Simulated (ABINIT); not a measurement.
# Band structure of CaO₂

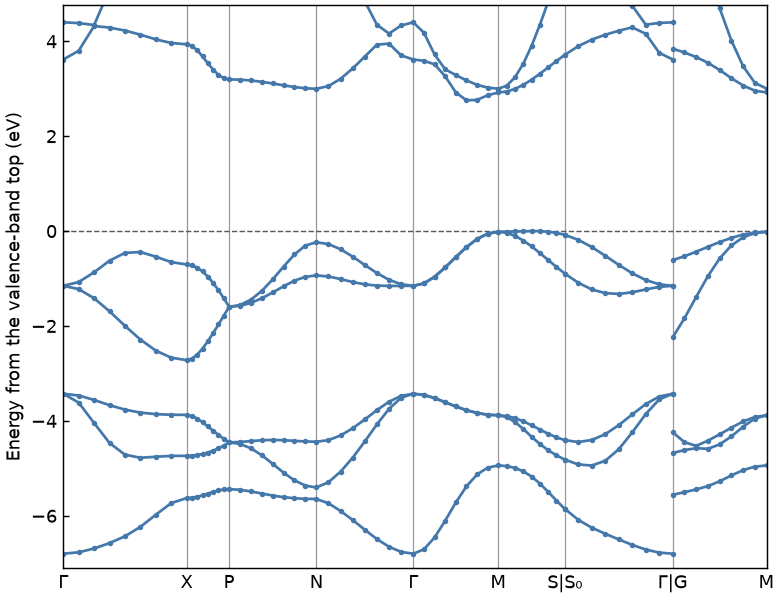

CaO₂ (space group I4/mmm, No. 139); a = 3.280 Å and c = 6.715 Å. The plot shows bands computed with PBEsol in ABINIT (a plane-wave cutoff of 980 eV). Dots are the computed points. Zero is the top of the valence band.

On the lines shown, the highest filled state is between M and S (about 50 % of the way from M), the lowest empty one between M and Γ (about 38 % of the way from M). That makes an indirect gap of 2.76 eV. Vertical transitions start at 2.92 eV, between M and Γ (about 13 % of the way from M). The top valence bands (2 of them) reach down to −2.7 eV. A gap of 0.7 eV parts them from the next set. PBEsol as a rule gives too small a gap, so the measured one is probably larger. The structure is taken as given: this run doesn't tell whether it is the form that the compound takes at room conditions.

| point | highest filled (eV) | lowest empty (eV) | difference (eV) |
| --- | --- | --- | --- |
| Γ | −1.15 | 3.62 | 4.77 |
| X | −0.70 | 3.94 | 4.64 |
| P | −1.60 | 3.20 | 4.79 |
| N | −0.24 | 3.00 | 3.23 |
| M | −0.01 | 2.92 | 2.94 |
| S | −0.08 | 3.71 | 3.79 |
| S₀ | −0.08 | 3.71 | 3.79 |
| G | −0.61 | 3.84 | 4.45 |

Measured cost of this study's runs, whether or not they are used above (ABINIT, PBEsol, CaO2, 3 atoms, cutoff 36 Ha), all on 8 MPI ranks of Arm Neoverse V1, shared host:

| run | k-mesh | wall time |
| --- | --- | --- |
| SCF | 8×8×8 | 20 s |
| bands | – | 14 s |

Each time is that of one step. Some steps read the files of earlier runs, which need not all be listed here.
